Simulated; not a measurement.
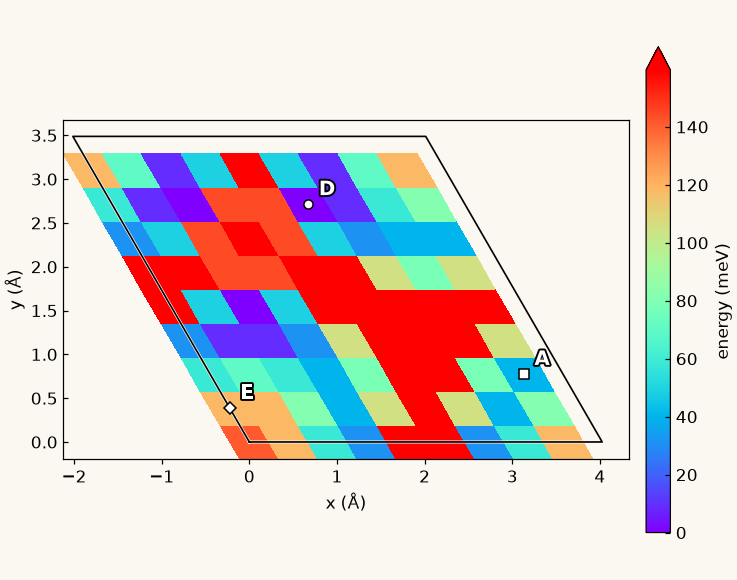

Cl on a two-dimensional sheet of InSe (4 atoms of substrate and one adsorbate in a 1 × 1 cell). Cl is moved over the surface cell; relaxed at each place: the height of the adsorbate's atoms; substrate rigid; the origin of the map has the adsorbate above Se4. Places are given modulo a cell vector. The map is drawn in real space over the plane of the surface. The grid has 9 × 9 points; 19 points were computed and 62 follow by symmetry. All energies are given in meV relative to the lowest grid point. The magnetic moment jumps between some neighbouring points. With one adsorbate in each 1 × 1 cell, its nearest image is 4.0 Å away, so neighbouring adsorbates interact. Theory: DFT PBE+D3(BJ), scalar-relativistic, plane waves, PAW. Settings: cutoff 420 eV, k-mesh 9×9×1, gaussian smearing 0.05 eV, spin-polarised.

The picture shows one coloured cell a grid point, the outline of one cell of the plane, one colour for all values above the top of the scale, lettered points.

> Is E the lowest point of the computed grid?

No. E lies 118 meV above the lowest grid point, which is at (2/9, 4/9) of the cell vectors [nearest 1 Se at 2.47 Å].

> Rank the lettered points by energy, lowest first.

D (0 meV), A (40 meV), E (118 meV).

PAW datasets: the set soft_1.

The run behind this (5 atoms in its input) took 68 min of wall time on 2 threads of Intel Xeon Platinum 8259CL (Skylake/Cascade Lake). Launch command: `dft run input.yaml --threads 2 --pin off --max-ram 6144MiB --backend cpu --events-out ev --progress --plain --runs-dir out`. The host was shared, so the time is rough. The program was a development build.
